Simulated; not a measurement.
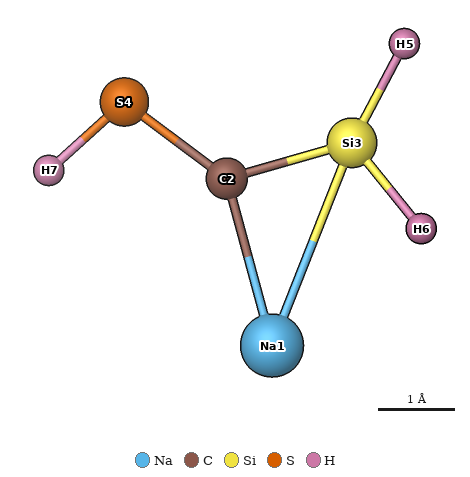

Fig. 1: The input geometry (ball-and-stick view, seen on its broad side; atoms are numbered from 1 in the order of the input). Sticks mark near contacts. Bond lengths as drawn: C–Na 2.29 Å, C–S 1.70 Å, C–Si 1.72 Å, H–S 1.35 Å, H–Si 1.49 to 1.50 Å and Na–Si 2.88 Å.

## Run report: CH₃NaSSi, single-point calculation

- system: CH₃NaSSi
- method: RKS wB97M-V/def2-TZVPP

The geometry comes from this level: PBE0-D4/def2-TZVP.

## What the program printed
```
Functional definition: wB97M-V
  name "wB97M-V"
  cite "Mardirossian & Head-Gordon, J. Chem. Phys. 144, 214110 (2016) doi:10.1063/1.4952647"
  cite "Becke, J. Chem. Phys. 107, 8554 (1997) doi:10.1063/1.475007"
  cite "Vydrov & Van Voorhis, J. Chem. Phys. 133, 244103 (2010) doi:10.1063/1.3521275"
  # Of w^i u^j: cxij and so on, Table III.
  parameter omega = 0.3/bohr
  parameter cx = 0.15
  parameter cx01 = 1.007
  parameter cx10 = 0.259
  parameter css00 = 0.443
  parameter css04 = -1.437
  parameter css10 = -4.535
  parameter css20 = -3.390
  parameter css43 = 4.278
  parameter cos00 = 1.000
  parameter cos10 = 1.358
  parameter cos20 = 2.924
  parameter cos21 = -8.812
  parameter cos60 = -1.390
  parameter cos61 = 9.142
  parameter b = 6.0
  parameter c = 0.01
  gx(w, u) = 1 - cx + cx01*u + cx10*w
  gss(w, u) = css00 + css04*u^4 + css10*w + css20*w^2 + css43*w^4*u^3
  gos(w, u) = cos00 + cos10*w + (cos20 + cos21*u)*w^2 + (cos60 + cos61*u)*w^6
  exchange = spin_sum(e_x_unif_sr(omega)*gx(b97_w, b97_u_x)) + cx*exact_x_sr(omega) + exact_x_lr(omega)
  correlation = spin_sum(e_c_pw_mod_same_spin*gss(b97_w, b97_u_same))
      + integral(e_c_pw_mod_opposite_spin*gos(b97_w_opposite, b97_u_opposite)) + vv10(b, c)
1216 factors; their error is unknown
325 factors; integrals over basis functions are off by at most 1.9e-5 eV
mean field evaluation 1: about -24205.5264 eV, gradient 5.0e1 eV
mean field evaluation 2: about -24198.1685 eV, gradient 6.8e1 eV
mean field evaluation 4: about -24211.8226 eV, gradient 1.6e0 eV
mean field evaluation 8: about -24211.8500 eV, gradient 1.2e-1 eV
mean field evaluation 16: about -24211.8717 eV, gradient 4.1e-4 eV
mean field -24211.87168438 eV, -889.7698730047 hartree, gradient 6.1e-5 eV, S^2 0.000000; 0 other end points of the search recorded, 0 dependent functions left out
reference -24211.87175191 eV, -889.7698754865 hartree; 25, 25 occupied and 164, 164 virtual orbitals, 1216 factors
Total energy: -24211.87175191 eV, -889.7698754865 hartree
```

This output came from the following input.

## The input
```yaml
crystal:
  periodic: [false, false, false]
  atoms:
    - {symbol: Na, position_ang: [-2.019815, -0.280363, 1.021129]}
    - {symbol: C, position_ang: [-0.271149, 0.198059, -0.370216]}
    - {symbol: Si, position_ang: [0.838897, -0.480028, 0.753503]}
    - {symbol: S, position_ang: [0.071262, 0.757534, -1.939938]}
    - {symbol: H, position_ang: [2.326704, -0.512271, 0.837715]}
    - {symbol: H, position_ang: [0.222526, -0.706704, 2.103842]}
    - {symbol: H, position_ang: [-1.168426, 1.023771, -2.406034]}
basis:
  gaussian: {orbitals: def2-TZVPP}
hamiltonian: {xc: {name: wB97M-V}}
```

Run as:
```bash
dft run in.yaml --threads 2 --pin off --events-out ev --progress --plain --max-ram 4352MiB
```

## Summary

```tsv
quantity	value
outcome	converged
total energy	−24211.8718 eV
SCF solution under orbital rotations	stable
hardware	2 threads of AMD EPYC, 15 GiB of memory available, shared host
wall time	3.9 s (CPU time 7.5 s)
peak memory	0.52 GiB
```
